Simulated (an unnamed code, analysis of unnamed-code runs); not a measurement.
# V_Mg under the (010) surface of MgH2: energy against depth, part 2 of 3

How does the energy of V_Mg change with depth under the (010) face of MgH2? Model: a cell of 96 host atoms with 1 Mg taken out, a symmetric slab with vacuum.

unnamed code; plane-wave PAW DFT, PBEsol and LDA; a slab with vacuum, neutral defects.

So far. Step 2 (The clean slab): On a dense mesh the slab's energy differs by 10 meV an atom, so the sampling is kept; the layers are compared at one sampling, where most of this error should cancel, which was not tested. Step 3 (Does the supercell reconstruct?): Atoms end at most 0.01 Å from the small cell's positions, so the small cell's structure is at least a local minimum.

## 4. The defect, layer by layer

Level of this step: plane-wave PAW DFT, PBEsol, periodic cell with vacuum; relaxation of a neutral defect in a slab (unnamed code).

Each layer's defect is relaxed from random displacements, at more than one total moment, because the electrons or holes left behind may pair or not. Layer 1 is shown in full.

File layer1_M0.relax/input.yaml:

```yaml
crystal:
  lattice:
    - [8.958144, 0.0, 0.0]
    - [0.0, 10.785244, 0.0]
    - [0.0, 0.0, 22.0]
  atoms:
    - { symbol: Mg, position: [0.27377958, 0.41338788, 0.33320017] }
    - { symbol: Mg, position: [0.50472771, 0.33251332, 0.44381007] }
[... 2 atom lines left out ...]
    - { symbol: Mg, position: [0.25459545, 0.41758897, 0.55577236] }
    - { symbol: Mg, position: [0.22736521, 0.08687377, 0.6663931] }
    - { symbol: Mg, position: [0.49662597, 0.16770797, 0.55579881] }
[... 3 atom lines left out ...]
    - { symbol: H, position: [0.13686965, 0.44562883, 0.48157866] }
[... 4 atom lines left out ...]
    - { symbol: H, position: [0.34976559, 0.4362009, 0.63583921] }
    - { symbol: H, position: [0.11449714, 0.30625434, 0.5896589] }
    - { symbol: H, position: [0.38696172, 0.30451568, 0.51796191] }
    - { symbol: H, position: [0.09920154, 0.47420315, 0.70544576] }
    - { symbol: H, position: [0.3642636, 0.05454047, 0.51810368] }
    - { symbol: H, position: [0.1516619, 0.22415867, 0.70555866] }
    - { symbol: H, position: [0.40152155, 0.18617559, 0.63600951] }
    - { symbol: H, position: [0.13650561, 0.05621388, 0.58970257] }
[... 5 atom lines left out ...]
    - { symbol: Mg, position: [0.52330381, 0.8369113, 0.66635075] }
    - { symbol: Mg, position: [0.22767583, 0.58675117, 0.66630278] }
    - { symbol: Mg, position: [0.49651152, 0.66769191, 0.5557401] }
[... 8 atom lines left out ...]
    - { symbol: H, position: [0.34941126, 0.93623122, 0.63599593] }
[... 2 atom lines left out ...]
    - { symbol: H, position: [0.0989898, 0.9742659, 0.70562511] }
    - { symbol: H, position: [0.36431991, 0.55443817, 0.51791375] }
    - { symbol: H, position: [0.15257726, 0.72429759, 0.70546976] }
    - { symbol: H, position: [0.40129671, 0.68629197, 0.6357417] }
    - { symbol: H, position: [0.13666724, 0.55625211, 0.5895886] }
[... 4 atom lines left out ...]
    - { symbol: Mg, position: [0.75468003, 0.41767464, 0.55585334] }
    - { symbol: Mg, position: [1.02344831, 0.33683065, 0.66635408] }
    - { symbol: Mg, position: [0.72758826, 0.08686935, 0.66637785] }
    - { symbol: Mg, position: [0.99649431, 0.16764728, 0.55580546] }
[... 3 atom lines left out ...]
    - { symbol: H, position: [0.63686109, 0.44568855, 0.48167337] }
[... 1 atom line left out ...]
    - { symbol: H, position: [0.61456401, 0.19571056, 0.48163175] }
[... 2 atom lines left out ...]
    - { symbol: H, position: [0.84957397, 0.43633943, 0.63601485] }
    - { symbol: H, position: [0.61446397, 0.30633356, 0.58964808] }
    - { symbol: H, position: [0.88692358, 0.30454804, 0.51799273] }
    - { symbol: H, position: [0.59866633, 0.47435239, 0.70554719] }
    - { symbol: H, position: [0.86442413, 0.05445461, 0.51791912] }
    - { symbol: H, position: [0.65254314, 0.22447353, 0.70551707] }
    - { symbol: H, position: [0.90129762, 0.18636268, 0.63585189] }
    - { symbol: H, position: [0.63688543, 0.05646612, 0.58960781] }
[... 4 atom lines left out ...]
    - { symbol: Mg, position: [0.75462743, 0.91772936, 0.55583214] }
[... 1 atom line left out ...]
    - { symbol: Mg, position: [0.72720833, 0.58693337, 0.66641489] }
[... 9 atom lines left out ...]
    - { symbol: H, position: [0.84980604, 0.93630609, 0.63594126] }
    - { symbol: H, position: [0.61427108, 0.80648097, 0.58961627] }
[... 1 atom line left out ...]
    - { symbol: H, position: [0.59886551, 0.97438009, 0.705438] }
    - { symbol: H, position: [0.86438043, 0.55447892, 0.51801171] }
    - { symbol: H, position: [0.65161807, 0.72433026, 0.70555567] }
    - { symbol: H, position: [0.9013744, 0.68628677, 0.6360812] }
    - { symbol: H, position: [0.6368011, 0.5564457, 0.58959611] }
basis:
  ecutwfc: 420
  xc_grid: 2
hamiltonian:
  xc: pbesol
kpoints:
  mp_grid: { grid: [1, 1, 1] }
scf:
  occupations: { method: fermi_dirac, width: 0.01 }
  max_iter: 100
output:
  forces: true
relax:
  f_tol: 0.03
  max_steps: 90
  random_displacement: { amplitude: 0.05, seed: 8587 }
```

Started as:

```bash
$ dft run input.yaml --threads 8 --pin off --max-ram 18841MiB --backend cpu --events-out ev --progress --plain --runs-dir out
```

Numbers of over 12 decimals in the logs are rounded to 6 here.

The log of the run:

```text
[...]
Crystal: 95 atoms, lattice volume = 2125.547 Å³
Basis set: ecut = 420 eV, 41501 PW (Γ), exchange–correlation on 120×150×300 points (8 copies of the dense FFT grid, shifted against one another)
Bands: 282, of which v1, the nominal top of the filled ones, is band 187 counted from 1 (186 counted from 0)
Symmetry: 1 space group operations
k-points: 1
[...]
SCF iter   1: F=—  HF=-60277.713423 eV  |F-HF|=—  |Δ(HF+E_count)|=         —  Δρ=6.19e-3  dr2=1.85e0  ethr=1.77e-3  ⟨swp⟩=8.0  Hψ=1307  notcnv=0  defer=67
[...]
SCF iter  10: F=-60277.353832 eV  HF=-60277.353838 eV  |F-HF|=6.01e-6  |Δ(HF+E_count)|=   4.50e-6  Δρ=1.57e-5  dr2=1.33e-5  ethr=6.02e-9  ⟨swp⟩=2.0  Hψ=706  notcnv=0
SCF 1 converged in 10 iterations: F = -60277.353832 eV  dr2 = 1.33e-5
[...]
relax step   1: F+E_penalty+E_count = -60277.35383215 eV  Δ(F+E_penalty+E_count) = +0.000e0 eV  max|allowed force component| = 7.917e-1 eV/Å  Δτ_max = 0.0000 Å  (10 SCF iters, dr2 threshold 2.25e-5 eV, accepted)
[... from here on, the SCF cycles and remarks between the steps are left out, and one step in 2 is shown ...]
relax step   2: F+E_penalty+E_count = -60278.29265535 eV  Δ(F+E_penalty+E_count) = -9.388e-1 eV  max|allowed force component| = 3.526e-1 eV/Å  Δτ_max = 0.1947 Å  (11 SCF iters, dr2 threshold 3.92e-5 eV, accepted)
relax step   4: F+E_penalty+E_count = -60278.87391833 eV  Δ(F+E_penalty+E_count) = -3.075e-1 eV  max|allowed force component| = 1.167e0 eV/Å  Δτ_max = 0.1965 Å  (7 SCF iters, dr2 threshold 7.89e-5 eV, accepted)
relax step   6: F+E_penalty+E_count = -60280.71212821 eV  Δ(F+E_penalty+E_count) = -1.235e0 eV  max|allowed force component| = 3.744e0 eV/Å  Δτ_max = 0.1950 Å  (4 SCF iters, dr2 threshold 1.00e-4 eV, accepted)
relax step   8: F+E_penalty+E_count = -60282.20013693 eV  Δ(F+E_penalty+E_count) = -3.034e-1 eV  max|allowed force component| = 1.814e-1 eV/Å  Δτ_max = 0.1948 Å  (5 SCF iters, dr2 threshold 2.23e-5 eV, accepted)
relax step  10: F+E_penalty+E_count = -60282.38762614 eV  Δ(F+E_penalty+E_count) = -5.481e-2 eV  max|allowed force component| = 9.473e-1 eV/Å  Δτ_max = 0.1952 Å  (5 SCF iters, dr2 threshold 2.16e-5 eV, accepted)
relax step  12: F+E_penalty+E_count = -60282.46478085 eV  Δ(F+E_penalty+E_count) = -1.611e-2 eV  max|allowed force component| = 1.217e-1 eV/Å  Δτ_max = 0.2000 Å  (5 SCF iters, dr2 threshold 3.94e-5 eV, accepted)
relax step  14: F+E_penalty+E_count = -60282.49694883 eV  Δ(F+E_penalty+E_count) = -1.020e-2 eV  max|allowed force component| = 1.930e-1 eV/Å  Δτ_max = 0.1971 Å  (5 SCF iters, dr2 threshold 6.56e-6 eV, accepted)
relax step  16: F+E_penalty+E_count = -60282.51256435 eV  Δ(F+E_penalty+E_count) = -8.754e-3 eV  max|allowed force component| = 2.340e-1 eV/Å  Δτ_max = 0.1931 Å  (5 SCF iters, dr2 threshold 1.66e-5 eV, accepted)
relax step  18: F+E_penalty+E_count = -60282.52765006 eV  Δ(F+E_penalty+E_count) = -6.174e-3 eV  max|allowed force component| = 1.860e-1 eV/Å  Δτ_max = 0.1949 Å  (5 SCF iters, dr2 threshold 2.05e-5 eV, accepted)
relax step  20: F+E_penalty+E_count = -60282.53324671 eV  Δ(F+E_penalty+E_count) = -2.647e-3 eV  max|allowed force component| = 1.717e-1 eV/Å  Δτ_max = 0.0867 Å  (3 SCF iters, dr2 threshold 3.11e-5 eV, accepted)
relax step  22: F+E_penalty+E_count = -60282.47990410 eV  Δ(F+E_penalty+E_count) = +5.402e-2 eV  max|allowed force component| = 2.324e-1 eV/Å  Δτ_max = 0.2000 Å  (6 SCF iters, dr2 threshold 1.96e-6 eV, rejected (line search))
relax step  24: F+E_penalty+E_count = -60282.53627380 eV  Δ(F+E_penalty+E_count) = +5.702e-5 eV  max|allowed force component| = 2.904e-1 eV/Å  Δτ_max = 0.0952 Å  (4 SCF iters, dr2 threshold 5.97e-6 eV, rejected (line search))
relax step  26: F+E_penalty+E_count = -60282.53896457 eV  Δ(F+E_penalty+E_count) = -4.454e-4 eV  max|allowed force component| = 1.196e-1 eV/Å  Δτ_max = 0.0498 Å  (4 SCF iters, dr2 threshold 9.70e-7 eV, accepted)
relax step  28: F+E_penalty+E_count = -60282.53896480 eV  Δ(F+E_penalty+E_count) = -2.245e-7 eV  max|allowed force component| = 1.196e-1 eV/Å  Δτ_max = 0.0000 Å  (6 SCF iters, accepted)
relax step  30: F+E_penalty+E_count = -60282.53985746 eV  Δ(F+E_penalty+E_count) = -8.927e-4 eV  max|allowed force component| = 1.650e-2 eV/Å  Δτ_max = 0.0359 Å  (5 SCF iters, accepted)
relax step  32: F+E_penalty+E_count = -60282.54036272 eV  Δ(F+E_penalty+E_count) = -2.066e-4 eV  max|allowed force component| = 5.315e-2 eV/Å  Δτ_max = 0.0554 Å  (5 SCF iters, accepted)
relax step  34: F+E_penalty+E_count = -60282.54039874 eV  Δ(F+E_penalty+E_count) = +6.618e-5 eV  max|allowed force component| = 1.782e-2 eV/Å  Δτ_max = 0.0145 Å  (5 SCF iters, accepted)
SCF converged after 5 iterations
Free energy (F): -60282.540399 eV
[...]
Internal energy: -60282.540399 eV  (E = F + TS)
E sigma→0 (E₀):  -60282.540399 eV
Fermi energy:    -0.401563 eV
[...]
--- Forces (eV/Å), atoms counted from 1 ---
  atom   1  Mg    -0.00002950    -0.00013761     0.00005507
  atom   2  Mg     0.00013653    -0.00196043     0.00197502
  [... 4 atoms left out ...]
  atom   7  Mg     0.00308515    -0.00189213     0.00353442
  [... 8 atoms left out ...]
  atom  16  H     -0.00082466    -0.00012210     0.00006006
  [... 5 atoms left out ...]
  atom  22  H      0.00225816    -0.00106969    -0.00188094
  [... 31 atoms left out ...]
  atom  54  Mg    -0.00225878    -0.00564396     0.00717015
  [... 9 atoms left out ...]
  atom  64  H      0.00341840    -0.00303703     0.00204037
  atom  65  H     -0.00098184     0.01118539    -0.00934588
  [... 1 atom left out ...]
  atom  67  H     -0.00023482     0.01117838    -0.01668096
  [... 1 atom left out ...]
  atom  69  H      0.00172571    -0.00948221     0.01782124
  [... 8 atoms left out ...]
  atom  78  Mg    -0.00434903    -0.00127302    -0.00054200
  [... 16 atoms left out ...]
  atom  95  H      0.00121625    -0.00030481    -0.00005418
  max |Σ_I F_I| component: 2.31e-4 eV/Å
--- Relaxed structure (34 steps of the walk, 30 accepted, 0 SCFs on fresh bases) ---
  F+E_penalty+E_count = -60282.54039874 eV   max|allowed force component| = 1.782e-2 eV/Å
  atoms:
    - { symbol: Mg, position: [0.274610, 0.413087, 0.333390] }
    - { symbol: Mg, position: [0.502902, 0.331771, 0.445446] }
    [... 4 atoms left out ...]
    - { symbol: Mg, position: [0.489433, 0.171475, 0.560475] }
    [... 8 atoms left out ...]
    - { symbol: H, position: [0.341140, 0.459742, 0.635782] }
    [... 5 atoms left out ...]
    - { symbol: H, position: [0.401250, 0.167489, 0.637927] }
    [... 31 atoms left out ...]
    - { symbol: Mg, position: [0.726378, 0.093603, 0.649277] }
    [... 9 atoms left out ...]
    - { symbol: H, position: [0.833855, 0.443425, 0.643253] }
    - { symbol: H, position: [0.649762, 0.264073, 0.597996] }
    [... 1 atom left out ...]
    - { symbol: H, position: [0.662436, 0.232097, 0.731762] }
    [... 1 atom left out ...]
    - { symbol: H, position: [0.662272, 0.275392, 0.703943] }
    [... 8 atoms left out ...]
    - { symbol: Mg, position: [0.744513, 0.617123, 0.650341] }
    [... 16 atoms left out ...]
    - { symbol: H, position: [0.619997, 0.547649, 0.591544] }
```

It took 2.4 min on 8 threads of Arm Neoverse V1, shared host; peak memory 2 GiB.

The steps of the relaxation (22 of 34):

```
step  energy less that of the first step (eV)  largest force component (eV/Å)
   1                                   0.0000                          0.7917
   3                                  -1.2126                          0.6309
   4                                  -1.5201                          1.1669
   6                                  -3.3583                          3.7440
   7                                  -4.5429                          0.5972
   9                                  -4.9790                          0.4841
  10                                  -5.0338                          0.9473
  12                                  -5.1109                          0.1217
  14                                  -5.1431                          0.1930
  15                                  -5.1500                          0.1924
  17                                  -5.1676                          0.1829
  18                                  -5.1738                          0.1860
  20                                  -5.1794                          0.1717
  21                                  -5.1801                          0.0872
  23                                  -5.1825                          0.1521
  25                                  -5.1847                          0.0688
  26                                  -5.1851                          0.1196
  28                                  -5.1851                          0.1196
  29                                  -5.1851                          0.0362
  31                                  -5.1863                          0.0180
  32                                  -5.1865                          0.0532
  34                                  -5.1866                          0.0178
```

Relaxation steps 22, 24, 27, 29 were tried and not accepted.

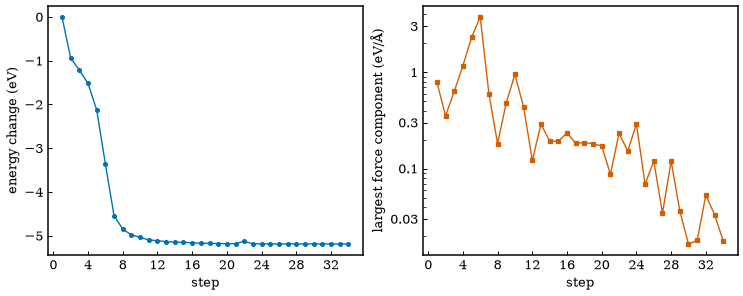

Energy and largest force along the relaxation.

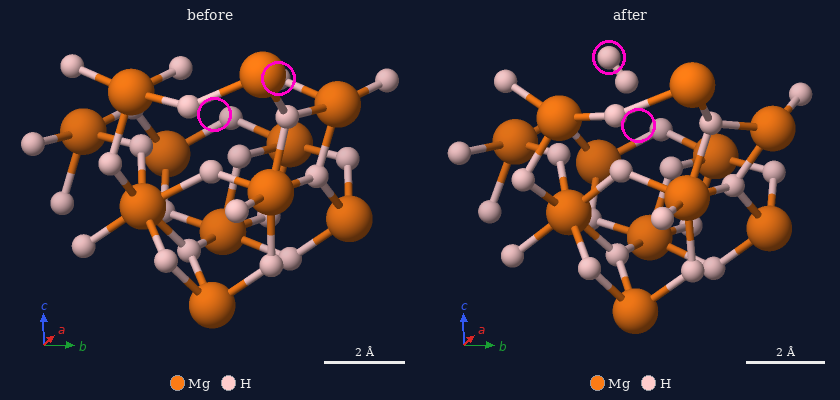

Before and after: the atoms that start within 5 Å of the centre. H67, which moves most, is ringed if it is among them. A ring with no atom in it marks the empty centre.

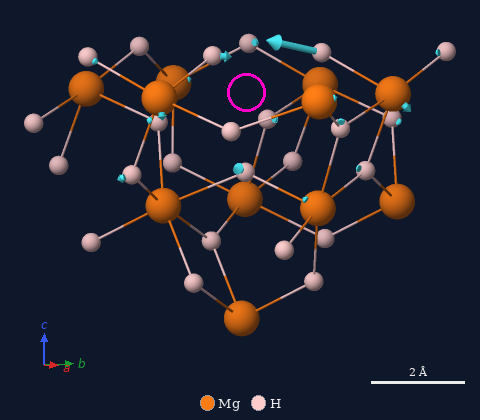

Displacements in the relaxation from the typed sites near the centre, scaled, the mean shift taken out; the longest in the cell stands for 2.74 Å. A ring marks the centre wherever it is empty.

The atoms that moved most (Å, from the sites as typed, ahead of the random displacement, the mean shift of all atoms taken out):

```
atom      dx      dy      dz  length
 H67   0.568  -2.616   0.574   2.738
 H65   0.313  -0.459   0.181   0.584
 H69   0.083   0.546  -0.037   0.554
Mg78   0.151   0.323  -0.356   0.504
Mg54  -0.015   0.070  -0.379   0.385
 H71  -0.215  -0.289  -0.127   0.381
 H89   0.212  -0.211   0.067   0.307
 H16  -0.081   0.251  -0.004   0.264
```

The atoms nearest to the centre after the run:

```
atom  distance (Å)
 H69         1.632
 H65         2.038
 H16         2.210
 H67         2.211
 H22         2.220
 H95         2.937
 Mg7         2.950
 H64         3.051
```

Among the atoms that came to bonding distance: H67–H69 0.77 Å (from 2.74).

All relaxations:

```
layer  depth (Å)  moment (μB)    outcome  structures computed  largest displacement from the input (Å)     time
    1       0.86            0  converged                   34                                     2.74  2.4 min
    1       0.86            2  converged                   64                                     4.26   11 min
    2       3.30            0  converged                    9                                     0.83     65 s
    2       3.30            2  converged                    9                                     0.96  2.2 min
```

The relaxation ends 55 meV an atom lower than the displaced start, with a largest force component of 0.018 eV/Å.

(Continued in part 3 of 3.)

[Logs are printed without paths, hosts, clocks, repeated set-up lines and the standing remarks that a program may print on its own settings, such as how far it seeks lower states.]

[Hosts, paths, dates, database ids (printed as entryN), source tags and the programs' standing remarks are cut or masked in the printed files.]

[Maps of the electrostatic potential energy from the unnamed code leave out the sawtooth potential of an applied field or a dipole correction, so their vacuum need not be flat.]
